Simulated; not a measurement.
Geometry relaxation, with input and output: Ti9O (part 1 of 2)

- system: Ti9O (slab, 10 atoms in the cell)
- method: DFT PBE, scalar-relativistic, plane waves, PAW, PAW set soft_1, no spin polarisation

The structure derives from a Materials Project entry. The input holds or restrains some coordinates. Forces given for the steps count only the free coordinates. Figures and captions count atoms from 1; the log counts them from 0 in places.

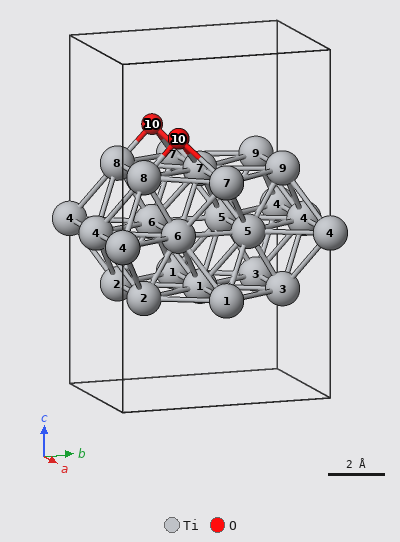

**Figure 1.** The starting structure (ball-and-stick view of the 2 × 1 repeat of the cell, with the vacuum cut short, seen slightly off an axis; atoms are numbered from 1 in the order of the input). An atom can appear more than once, as a periodic image.

### Results in brief

- outcome: converged under the restraints of the input
- electrons treated: 114
- free energy: −23060.8242 eV
- work function, top face: 4.75 eV
- work function, bottom face: 4.40 eV
- Fermi energy: 1.941 eV
- gap on the k-point mesh: none (metallic)
- final volume: 447.60 Å³
- work function (upper face): 4.75 eV
- largest force (length of the vector) at the end, held atoms and coordinates included: 2.923 eV/Å
- hardware: 4 threads of Arm Neoverse N1, 98 GiB of memory available, shared host
- wall time: 2.2 min (CPU time 8.7 min)
- peak memory: 1.1 GiB

### Notes

The program warns: the exchange-correlation potential is rough where the density is thin.

### The input
```yaml
crystal:
  lattice:
    - [2.8319727881, 0.0, 0.0]
    - [0.0, 7.9316622551, 0.0]
    - [0.0, 0.0, 19.9268841162]
  atoms:
    - { symbol: Ti, position: [0.0, 0.5, 0.2007338416] }
    - { symbol: Ti, position: [0.5, 0.1666666667, 0.2007338416] }
    - { symbol: Ti, position: [0.5, 0.8333333333, 0.2007338416] }
    - { symbol: Ti, position: [0.0, 0.0, 0.3122110455] }
    - { symbol: Ti, position: [0.5, 0.6684928875, 0.3108725352] }
    - { symbol: Ti, position: [0.5, 0.3315071125, 0.3108725352] }
    - { symbol: Ti, position: [0.0, 0.5, 0.417758934] }
    - { symbol: Ti, position: [0.5, 0.1666364294, 0.4228902054] }
    - { symbol: Ti, position: [0.5, 0.8333635706, 0.4228902054] }
    - { symbol: O, position: [0.5, 0.333303096, 0.4901360423] }
basis:
  ecutwfc: 420
kpoints:
  mp_grid: { grid: [9, 4, 1] }
hamiltonian:
  xc: pbe
  pseudopotentials: { kind: paw, paw: { folder: soft_1 } }
scf:
  occupations: { method: gaussian, width: 0.1 }
output:
  forces: true
  eigenvalues: true
  write_density: true
  write_potential: true
  elf: true
  volumetric_format: npy
relax:
  adjacent_minimum: "off"
  f_tol: 0.025
  max_steps: 16
  constraints: [{ sites: [0, 1, 2, 3, 4, 5, 6, 7, 8] }, { sites: [9], fix: xy }]
efield:
  axis: 3
  dipole_correction: true
  ramp_width: 0.04
```

Launched with:
```bash
dft run input.yaml --threads 4 --pin off --max-ram 12288MiB --backend cpu --events-out ev --progress --plain --runs-dir out
```

### Output
```
Engine: dft, aarch64-unknown-linux-gnu
Pseudopotentials: kind: paw
Pseudopotential: Ti, paw, valence charge 12, recommended cutoff 420 eV (normal), [file]
Pseudopotential: O, paw, valence charge 6, recommended cutoff 420 eV (normal), [file]
Functional definition: PBE
  parameter kappa = 0.804
  parameter beta = 0.06672455060314922
  exchange = pbe_x(kappa = kappa, mu = beta*pi^2/3)
  correlation = pbe_c(beta = beta)
Crystal: 10 atoms, lattice volume = 447.603 Å³
Basis set: ecut = 420 eV, 8753 PW (Γ), exchange–correlation on 40×108×270 points (8 copies of the dense FFT grid, shifted against one another)
Bands: 69, of which v1, the nominal top of the filled ones, is band 57 counted from 1 (56 counted from 0)
Symmetry: 2 space group operations
Space group: Pm (ITA 6), of the structure as read, at distance tolerance 7.6e-5 Å
k-points: 15 of 36 (time reversal used)
Non-local potential: Ti, projectors of the file, l = 0: 3, l = 1: 2, l = 2: 3, l = 3: 1
Non-local potential: O, projectors of the file, l = 0: 2, l = 1: 2, l = 2: 1
PAW form: soft (Blöchl's): semilocal exchange-correlation on the pseudo side does not see the compensation charge
PAW one-centre angular grid: Ti, 590 points (default); XC on 64 Gauss nodes
PAW one-centre angular grid: O, 110 points (default); XC on 64 Gauss nodes
Initial density: superposition of atomic densities (neutral atoms: chi_scale 0, normalization atom)
Initial wavefunctions: pseudopotential atomic-orbital guess
Functional: x = pbe(κ = 0.804, μ = 0.2195149727645171), c = pbe(β = 0.06672455060314922)
SCF iter   1: F=—  HF=-23070.400643 eV  |F-HF|=—  |Δ(HF+E_count)|=         —  Δρ=6.79e-2  dr2=1.09e2  ethr=3.10e-3  p=0.000 e·Å  D=3.42e-7 V/Å  ΔV_dip=-0.00 eV  dr2_dipole=5.35e0  V_vac-E_F(+/−)=8.08/8.08 eV  ⟨swp⟩=10.5  Hψ=4984  notcnv=0
efield: sawtooth ramp at fractional position 0.8254 (placed from the atoms, in the widest stretch of the axis that holds none; the zero of the levels goes with the place), width 0.0400; the density the first Hamiltonian is built on has a dipole p = 0.000 e·Å; the dipole correction subtracts the counter field D = 3.42e-7 V/Å, which shifts the + side's vacuum level by -0.00 eV against the − side's; the planar-averaged density in the ramp window peaks in size at 6.1e-7 e/Å³
preconditioner: auto → LDOS  [metal: Δε(μ)=0.010 eV  Ē_g=3.233 eV  σ=0.100 eV  W_gap=0.06  n_scr=56 (ndim 8)  ℏωp=11.1 eV  f_vac=0.543  D(μ)=14.72/eV (n_scr^D=106)  β→1.0]
SCF iter   2: F=—  HF=-23071.208694 eV  |F-HF|=—  |Δ(HF+E_count)|=   8.08e-1  Δρ=1.18e-1  dr2=1.88e2  ethr=3.10e-3  p=-0.435 e·Å  D=-1.76e-1 V/Å  ΔV_dip=3.50 eV  dr2_dipole=5.24e1  V_vac-E_F(+/−)=4.99/1.49 eV  ⟨swp⟩=7.9  Hψ=3620  notcnv=0  defer=38
SCF iter   3: F=—  HF=-23060.504443 eV  |F-HF|=—  |Δ(HF+E_count)|=    1.07e1  Δρ=2.39e-2  dr2=7.39e0  ethr=3.10e-3  p=-0.178 e·Å  D=-7.20e-2 V/Å  ΔV_dip=1.44 eV  dr2_dipole=2.73e0  V_vac-E_F(+/−)=5.77/4.33 eV  ⟨swp⟩=4.7  Hψ=2741  notcnv=0  defer=51
SCF iter   4: F=—  HF=-23060.415890 eV  |F-HF|=—  |Δ(HF+E_count)|=   8.86e-2  Δρ=8.45e-3  dr2=1.08e0  ethr=3.10e-3  p=-0.149 e·Å  D=-6.03e-2 V/Å  ΔV_dip=1.20 eV  dr2_dipole=1.19e-1  V_vac-E_F(+/−)=5.92/4.71 eV  ⟨swp⟩=3.9  Hψ=1716  notcnv=0  defer=46
SCF iter   5: F=—  HF=-23060.380776 eV  |F-HF|=—  |Δ(HF+E_count)|=   3.51e-2  Δρ=4.55e-3  dr2=4.57e-1  ethr=9.47e-4  p=-0.148 e·Å  D=-5.97e-2 V/Å  ΔV_dip=1.19 eV  dr2_dipole=1.47e-1  V_vac-E_F(+/−)=5.65/4.46 eV  ⟨swp⟩=3.9  Hψ=1550  notcnv=0  defer=39
SCF iter   6: F=—  HF=-23060.362503 eV  |F-HF|=—  |Δ(HF+E_count)|=   1.83e-2  Δρ=3.47e-3  dr2=1.46e-1  ethr=4.01e-4  p=-0.129 e·Å  D=-5.21e-2 V/Å  ΔV_dip=1.04 eV  dr2_dipole=8.46e-3  V_vac-E_F(+/−)=5.52/4.48 eV  ⟨swp⟩=2.2  Hψ=1323  notcnv=0  defer=39
SCF iter   7: F=—  HF=-23060.348607 eV  |F-HF|=—  |Δ(HF+E_count)|=   1.39e-2  Δρ=9.92e-4  dr2=2.44e-2  ethr=1.28e-4  p=-0.115 e·Å  D=-4.64e-2 V/Å  ΔV_dip=0.92 eV  dr2_dipole=1.67e-3  V_vac-E_F(+/−)=5.41/4.48 eV  ⟨swp⟩=2.4  Hψ=1282  notcnv=0  defer=38
SCF iter   8: F=—  HF=-23060.347444 eV  |F-HF|=—  |Δ(HF+E_count)|=   1.16e-3  Δρ=6.37e-4  dr2=4.51e-3  ethr=2.14e-5  p=-0.109 e·Å  D=-4.41e-2 V/Å  ΔV_dip=0.88 eV  dr2_dipole=4.05e-5  V_vac-E_F(+/−)=5.29/4.41 eV  ⟨swp⟩=2.2  Hψ=1477  notcnv=0  defer=37
SCF iter   9: F=—  HF=-23060.347553 eV  |F-HF|=—  |Δ(HF+E_count)|=   1.09e-4  Δρ=2.45e-4  dr2=6.89e-4  ethr=3.96e-6  p=-0.109 e·Å  D=-4.41e-2 V/Å  ΔV_dip=0.88 eV  dr2_dipole=8.47e-5  V_vac-E_F(+/−)=5.29/4.41 eV  ⟨swp⟩=2.0  Hψ=1332  notcnv=0  defer=37
SCF iter  10: F=—  HF=-23060.347520 eV  |F-HF|=—  |Δ(HF+E_count)|=   3.28e-5  Δρ=1.01e-4  dr2=1.11e-4  ethr=6.05e-7  p=-0.111 e·Å  D=-4.47e-2 V/Å  ΔV_dip=0.89 eV  dr2_dipole=3.03e-7  V_vac-E_F(+/−)=5.30/4.41 eV  ⟨swp⟩=2.1  Hψ=1340  notcnv=0  defer=37
SCF iter  11: F=-23060.347533 eV  HF=-23060.347530 eV  |F-HF|=2.73e-6  |Δ(HF+E_count)|=   9.83e-6  Δρ=4.00e-5  dr2=9.35e-6  ethr=1.37e-8  p=-0.111 e·Å  D=-4.47e-2 V/Å  ΔV_dip=0.89 eV  dr2_dipole=3.69e-10  V_vac-E_F(+/−)=5.29/4.40 eV  ⟨swp⟩=28.9  Hψ=11395  notcnv=0
SCF 1 converged in 11 iterations: F = -23060.347533 eV  dr2 = 9.35e-6
  Residual-converged pass: ⟨swp⟩=1.0  Hψ=1095  notcnv=0  max |occ|·‖R‖ = 7.1e-9 eV (tolerance 1.0e-8 eV)  dr2=9.35e-6  dr2_onsite=2.98e-7  max |Δocc| = 9.0e-11
  greatest PAW one-centre occupation: 0.999 electrons in one spin orbital (limit 2), on the Ti atom at site 3 (counted from 0), in its partial waves of l = 0
relax step   1: F+E_penalty+E_count = -23060.34753259 eV  Δ(F+E_penalty+E_count) = +0.000e0 eV  max|allowed force component| = 3.490e0 eV/Å  Δτ_max = 0.0000 Å  (11 SCF iters, dr2 threshold 1.56e-5 eV, accepted)
Initial density: handed on by an earlier stage of this run
Initial wavefunctions: those handed on with the density
iter 1 solved again at ethr=1.51e-4 eV; its pass at ethr=3.10e-3 eV (dr2=1.72e-1 eV) is discarded
SCF iter   1: F=—  HF=-23060.830660 eV  |F-HF|=—  |Δ(HF+E_count)|=         —  Δρ=5.78e-3  dr2=1.77e-1  ethr=1.51e-4  p=-0.111 e·Å  D=-4.47e-2 V/Å  ΔV_dip=0.89 eV  dr2_dipole=4.55e-3  V_vac-E_F(+/−)=5.29/4.40 eV  ⟨swp⟩=2.0  Hψ=3179  notcnv=0  defer=40
efield: sawtooth ramp at fractional position 0.8254 (handed on by an earlier solve), width 0.0400; the density the first Hamiltonian is built on has a dipole p = -0.111 e·Å; the dipole correction subtracts the counter field D = -4.47e-2 V/Å, which shifts the + side's vacuum level by +0.89 eV against the − side's; the planar-averaged density in the ramp window peaks in size at 4.3e-6 e/Å³
preconditioner: auto → LDOS  [metal: Δε(μ)=0.013 eV  Ē_g=2.568 eV  σ=0.100 eV  W_gap=0.07  n_scr=56 (ndim 8)  ℏωp=11.1 eV  f_vac=0.563  D(μ)=14.91/eV (n_scr^D=106)  β→1.0]
SCF iter   2: F=—  HF=-23060.788253 eV  |F-HF|=—  |Δ(HF+E_count)|=   4.24e-2  Δρ=2.93e-3  dr2=5.78e-2  ethr=1.51e-4  p=-0.052 e·Å  D=-2.12e-2 V/Å  ΔV_dip=0.42 eV  dr2_dipole=8.93e-3  V_vac-E_F(+/−)=4.83/4.40 eV  ⟨swp⟩=3.0  Hψ=1566  notcnv=0  defer=40
SCF iter   3: F=—  HF=-23060.778396 eV  |F-HF|=—  |Δ(HF+E_count)|=   9.86e-3  Δρ=6.74e-4  dr2=5.36e-3  ethr=5.07e-5  p=-0.065 e·Å  D=-2.64e-2 V/Å  ΔV_dip=0.53 eV  dr2_dipole=8.77e-4  V_vac-E_F(+/−)=4.93/4.40 eV  ⟨swp⟩=2.5  Hψ=1414  notcnv=0  defer=40
SCF iter   4: F=—  HF=-23060.778300 eV  |F-HF|=—  |Δ(HF+E_count)|=   9.63e-5  Δρ=3.73e-4  dr2=1.02e-3  ethr=4.70e-6  p=-0.063 e·Å  D=-2.55e-2 V/Å  ΔV_dip=0.51 eV  dr2_dipole=8.83e-5  V_vac-E_F(+/−)=4.91/4.40 eV  ⟨swp⟩=2.7  Hψ=1491  notcnv=0  defer=40
SCF iter   5: F=—  HF=-23060.778277 eV  |F-HF|=—  |Δ(HF+E_count)|=   2.35e-5  Δρ=1.28e-4  dr2=1.17e-4  ethr=8.91e-7  p=-0.063 e·Å  D=-2.54e-2 V/Å  ΔV_dip=0.51 eV  dr2_dipole=6.72e-6  V_vac-E_F(+/−)=4.90/4.40 eV  ⟨swp⟩=2.1  Hψ=1333  notcnv=0  defer=40
SCF iter   6: F=-23060.778297 eV  HF=-23060.778290 eV  |F-HF|=7.42e-6  |Δ(HF+E_count)|=   1.30e-5  Δρ=4.42e-5  dr2=9.39e-6  ethr=8.77e-8  p=-0.063 e·Å  D=-2.53e-2 V/Å  ΔV_dip=0.50 eV  dr2_dipole=1.08e-6  V_vac-E_F(+/−)=4.90/4.40 eV  ⟨swp⟩=23.7  Hψ=10065  notcnv=0
SCF 2 converged in 6 iterations: F = -23060.778297 eV  dr2 = 9.39e-6
relax step   2: F+E_penalty+E_count = -23060.77829707 eV  Δ(F+E_penalty+E_count) = -4.308e-1 eV  max|allowed force component| = 1.220e0 eV/Å  Δτ_max = 0.1769 Å  (6 SCF iters, dr2 threshold 1.00e-4 eV, accepted)
SCF iter   1: F=—  HF=-23060.837548 eV  |F-HF|=—  |Δ(HF+E_count)|=         —  Δρ=2.91e-3  dr2=5.08e-2  ethr=3.41e-4  p=-0.063 e·Å  D=-2.53e-2 V/Å  ΔV_dip=0.50 eV  dr2_dipole=1.55e-3  V_vac-E_F(+/−)=4.90/4.40 eV  ⟨swp⟩=3.7  Hψ=2151  notcnv=0  defer=40
efield: sawtooth ramp at fractional position 0.8254 (handed on by an earlier solve), width 0.0400; the density the first Hamiltonian is built on has a dipole p = -0.063 e·Å; the dipole correction subtracts the counter field D = -2.53e-2 V/Å, which shifts the + side's vacuum level by +0.50 eV against the − side's; the planar-averaged density in the ramp window peaks in size at 4.3e-6 e/Å³
preconditioner: auto → LDOS  [metal: Δε(μ)=0.010 eV  Ē_g=2.639 eV  σ=0.100 eV  W_gap=0.05  n_scr=56 (ndim 8)  ℏωp=11.1 eV  f_vac=0.564  D(μ)=14.90/eV (n_scr^D=106)  β→1.0]
SCF iter   2: F=—  HF=-23060.826058 eV  |F-HF|=—  |Δ(HF+E_count)|=   1.15e-2  Δρ=1.48e-3  dr2=1.64e-2  ethr=4.46e-5  p=-0.038 e·Å  D=-1.53e-2 V/Å  ΔV_dip=0.30 eV  dr2_dipole=3.10e-3  V_vac-E_F(+/−)=4.70/4.40 eV  ⟨swp⟩=3.0  Hψ=1565  notcnv=0  defer=42
SCF iter   3: F=—  HF=-23060.823507 eV  |F-HF|=—  |Δ(HF+E_count)|=   2.55e-3  Δρ=4.11e-4  dr2=2.15e-3  ethr=1.44e-5  p=-0.043 e·Å  D=-1.74e-2 V/Å  ΔV_dip=0.35 eV  dr2_dipole=2.65e-4  V_vac-E_F(+/−)=4.74/4.40 eV  ⟨swp⟩=2.5  Hψ=1320  notcnv=0  defer=42
SCF iter   4: F=—  HF=-23060.823461 eV  |F-HF|=—  |Δ(HF+E_count)|=   4.64e-5  Δρ=1.96e-4  dr2=2.68e-4  ethr=1.88e-6  p=-0.042 e·Å  D=-1.69e-2 V/Å  ΔV_dip=0.34 eV  dr2_dipole=2.89e-5  V_vac-E_F(+/−)=4.73/4.40 eV  ⟨swp⟩=2.5  Hψ=1356  notcnv=0  defer=42
SCF iter   5: F=-23060.823440 eV  HF=-23060.823464 eV  |F-HF|=2.39e-5  |Δ(HF+E_count)|=   3.01e-6  Δρ=7.76e-5  dr2=4.16e-5  ethr=8.16e-8  p=-0.042 e·Å  D=-1.69e-2 V/Å  ΔV_dip=0.34 eV  dr2_dipole=5.73e-7  V_vac-E_F(+/−)=4.73/4.40 eV  ⟨swp⟩=22.9  Hψ=11406  notcnv=0
SCF 3 converged in 5 iterations: F = -23060.823440 eV  dr2 = 4.16e-5
  Residual-converged pass: ⟨swp⟩=1.1  Hψ=1096  notcnv=0  max |occ|·‖R‖ = 7.0e-9 eV (tolerance 1.0e-8 eV)  dr2=4.16e-5  dr2_onsite=1.84e-6  max |Δocc| = 6.8e-11
relax step   3: F+E_penalty+E_count = -23060.82344025 eV  Δ(F+E_penalty+E_count) = -4.514e-2 eV  max|allowed force component| = 1.631e-1 eV/Å  Δτ_max = 0.0829 Å  (5 SCF iters, dr2 threshold 9.30e-5 eV, accepted)
SCF iter   1: F=—  HF=-23060.823932 eV  |F-HF|=—  |Δ(HF+E_count)|=         —  Δρ=3.51e-4  dr2=7.44e-4  ethr=5.53e-6  p=-0.042 e·Å  D=-1.69e-2 V/Å  ΔV_dip=0.34 eV  dr2_dipole=2.29e-5  V_vac-E_F(+/−)=4.73/4.40 eV  ⟨swp⟩=2.7  Hψ=1669  notcnv=0  defer=1
efield: sawtooth ramp at fractional position 0.8254 (handed on by an earlier solve), width 0.0400; the density the first Hamiltonian is built on has a dipole p = -0.042 e·Å; the dipole correction subtracts the counter field D = -1.69e-2 V/Å, which shifts the + side's vacuum level by +0.34 eV against the − side's; the planar-averaged density in the ramp window peaks in size at 4.3e-6 e/Å³
preconditioner: auto → LDOS  [metal: Δε(μ)=0.009 eV  Ē_g=2.641 eV  σ=0.100 eV  W_gap=0.05  n_scr=56 (ndim 8)  ℏωp=11.1 eV  f_vac=0.564  D(μ)=14.92/eV (n_scr^D=106)  β→1.0]
SCF iter   2: F=—  HF=-23060.824257 eV  |F-HF|=—  |Δ(HF+E_count)|=   3.24e-4  Δρ=1.99e-4  dr2=2.73e-4  ethr=6.52e-7  p=-0.044 e·Å  D=-1.79e-2 V/Å  ΔV_dip=0.36 eV  dr2_dipole=2.03e-5  V_vac-E_F(+/−)=4.75/4.40 eV  ⟨swp⟩=3.0  Hψ=1542  notcnv=0  defer=1
SCF iter   3: F=—  HF=-23060.824214 eV  |F-HF|=—  |Δ(HF+E_count)|=   4.23e-5  Δρ=4.61e-5  dr2=2.22e-5  ethr=2.39e-7  p=-0.044 e·Å  D=-1.77e-2 V/Å  ΔV_dip=0.35 eV  dr2_dipole=1.82e-6  V_vac-E_F(+/−)=4.75/4.40 eV  ⟨swp⟩=2.4  Hψ=1315  notcnv=0  defer=1
SCF iter   4: F=—  HF=-23060.824214 eV  |F-HF|=—  |Δ(HF+E_count)|=   3.95e-7  Δρ=1.57e-5  dr2=2.40e-6  ethr=1.95e-8  p=-0.044 e·Å  D=-1.77e-2 V/Å  ΔV_dip=0.35 eV  dr2_dipole=3.38e-7  V_vac-E_F(+/−)=4.75/4.40 eV  ⟨swp⟩=2.6  Hψ=1362  notcnv=0  defer=1
SCF iter   5: F=-23060.824214 eV  HF=-23060.824214 eV  |F-HF|=3.13e-7  |Δ(HF+E_count)|=   2.93e-7  Δρ=8.82e-6  dr2=5.19e-7  ethr=1.46e-9  p=-0.044 e·Å  D=-1.78e-2 V/Å  ΔV_dip=0.35 eV  dr2_dipole=8.91e-9  V_vac-E_F(+/−)=4.75/4.40 eV  ⟨swp⟩=19.1  Hψ=9486  notcnv=0
SCF 4 converged in 5 iterations: F = -23060.824214 eV  dr2 = 5.19e-7
relax step   4: F+E_penalty+E_count = -23060.82421387 eV  Δ(F+E_penalty+E_count) = -7.736e-4 eV  max|allowed force component| = 9.064e-4 eV/Å  Δτ_max = 0.0092 Å  (5 SCF iters, dr2 threshold 1.66e-6 eV, accepted)
iter 1 solved again at ethr=4.69e-10 eV; its pass at ethr=3.10e-3 eV (dr2=5.35e-7 eV) is discarded
SCF iter   1: F=—  HF=-23060.823825 eV  |F-HF|=—  |Δ(HF+E_count)|=         —  Δρ=8.92e-6  dr2=5.35e-7  ethr=4.69e-10  p=-0.044 e·Å  D=-1.78e-2 V/Å  ΔV_dip=0.35 eV  dr2_dipole=1.47e-8  V_vac-E_F(+/−)=4.75/4.40 eV  ⟨swp⟩=1.0  Hψ=2520  notcnv=0
efield: sawtooth ramp at fractional position 0.8254 (handed on by an earlier solve), width 0.0400; the density the first Hamiltonian is built on has a dipole p = -0.044 e·Å; the dipole correction subtracts the counter field D = -1.78e-2 V/Å, which shifts the + side's vacuum level by +0.35 eV against the − side's; the planar-averaged density in the ramp window peaks in size at 4.5e-6 e/Å³
preconditioner: auto → LDOS  [metal: Δε(μ)=0.009 eV  Ē_g=2.640 eV  σ=0.100 eV  W_gap=0.05  n_scr=56 (ndim 8)  ℏωp=11.1 eV  f_vac=0.564  D(μ)=14.92/eV (n_scr^D=106)  β→1.0]
SCF iter   2: F=—  HF=-23060.824214 eV  |F-HF|=—  |Δ(HF+E_count)|=   3.89e-4  Δρ=1.09e-5  dr2=6.97e-7  ethr=4.69e-10  p=-0.044 e·Å  D=-1.78e-2 V/Å  ΔV_dip=0.35 eV  dr2_dipole=3.88e-10  V_vac-E_F(+/−)=4.75/4.40 eV  ⟨swp⟩=3.0  Hψ=1721  notcnv=0
SCF iter   3: F=-23060.824214 eV  HF=-23060.824214 eV  |F-HF|=5.82e-11  |Δ(HF+E_count)|=   5.33e-8  Δρ=1.48e-6  dr2=1.37e-8  ethr=8.77e-11  p=-0.044 e·Å  D=-1.78e-2 V/Å  ΔV_dip=0.35 eV  dr2_dipole=1.63e-11  V_vac-E_F(+/−)=4.75/4.40 eV  ⟨swp⟩=9.7  Hψ=7338  notcnv=0
SCF 5 converged in 3 iterations: F = -23060.824214 eV  dr2 = 1.37e-8
relax step   5: F+E_penalty+E_count = -23060.82421428 eV  Δ(F+E_penalty+E_count) = -4.119e-7 eV  max|allowed force component| = 9.738e-4 eV/Å  Δτ_max = 0.0000 Å  (3 SCF iters, accepted)
```

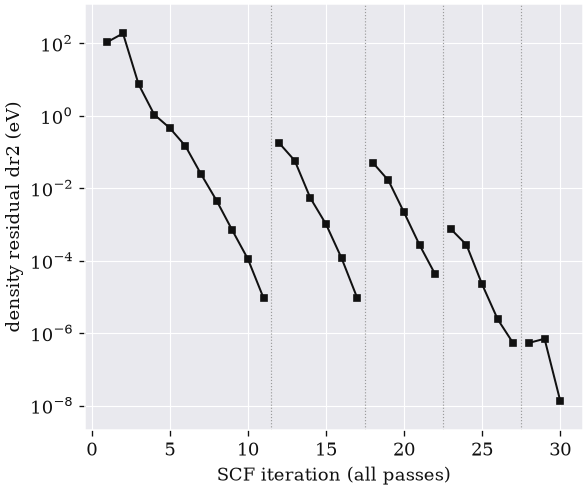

**Figure 2.** Convergence of the self-consistent field: density residual dr2 against the SCF iteration. The dotted lines part the SCF passes of the relaxation: geometry steps, rejected trials and re-solves on a re-selected basis. The 5 passes take 3 to 11 iterations each, 30 in all.

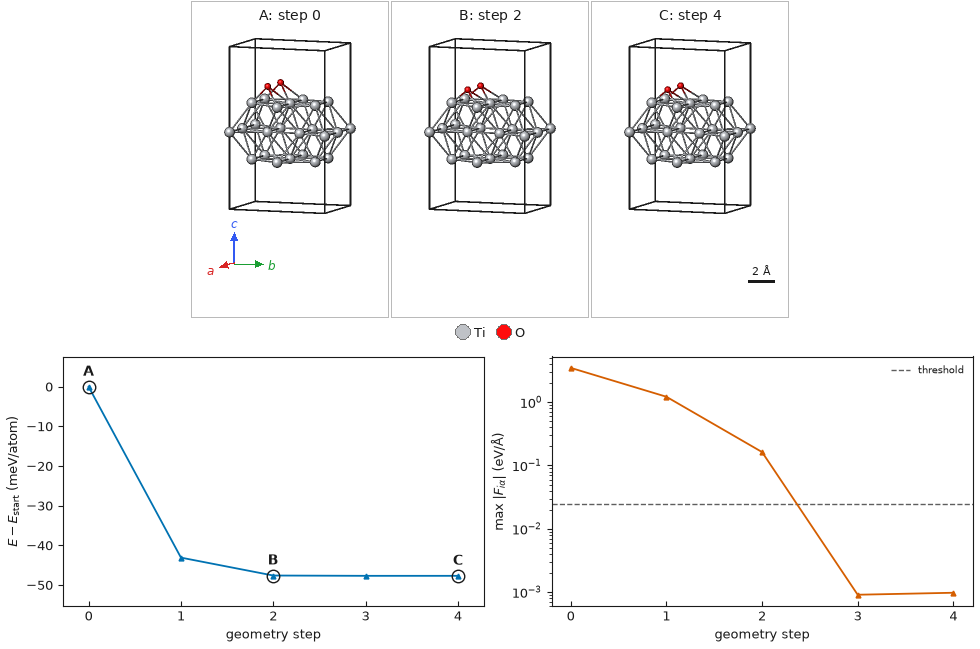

**Figure 3.** Frames of the restrained relaxation (ball-and-stick view of the 2 × 1 repeat of the cell, with the vacuum cut short, seen slightly off an axis) above the curves, on which the letters mark them (the first geometry is step 0 here and step 1 in the log).
